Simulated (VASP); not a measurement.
# SnTe: electron bands, by element

SnTe, cubic, space group Fm3̄m (No. 225), a = 6.320 Å. An LDA calculation with spin–orbit coupling by VASP (a plane-wave cutoff of 350 eV and 6 × 6 × 6 k-points). The size of the dots shows how much of each state lies on each element, as shares of the weight projected on atoms.

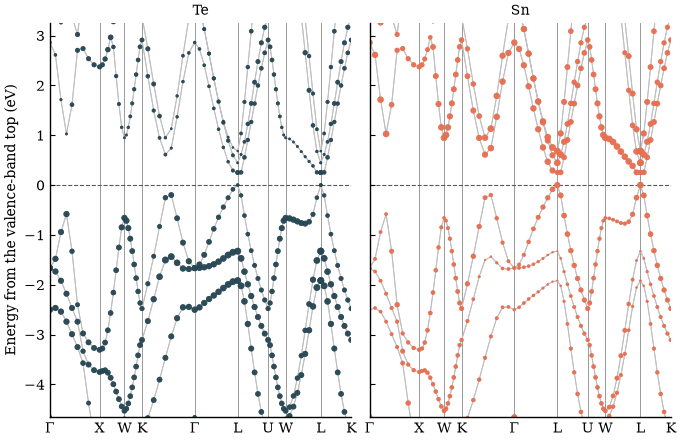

At the valence-band top, at L, 74 % of the weight lies on Sn and 26 % on Te. At the conduction-band bottom, at L, 50 % of the weight lies on Te and 50 % on Sn. Both band edges lie at L on this path. The gap is 0.25 eV and direct on this path, to within 0.01 eV. Gaps from LDA tend to fall short of measured ones, often by a third or more.

Measured cost: 28 s on 4 MPI ranks of Intel Xeon 6975P-C (Granite Rapids), shared host (VASP, SCF and bands, LDA, spin-orbit, SnTe, 2 atoms, k-mesh 6×6×6, cutoff 350 eV).
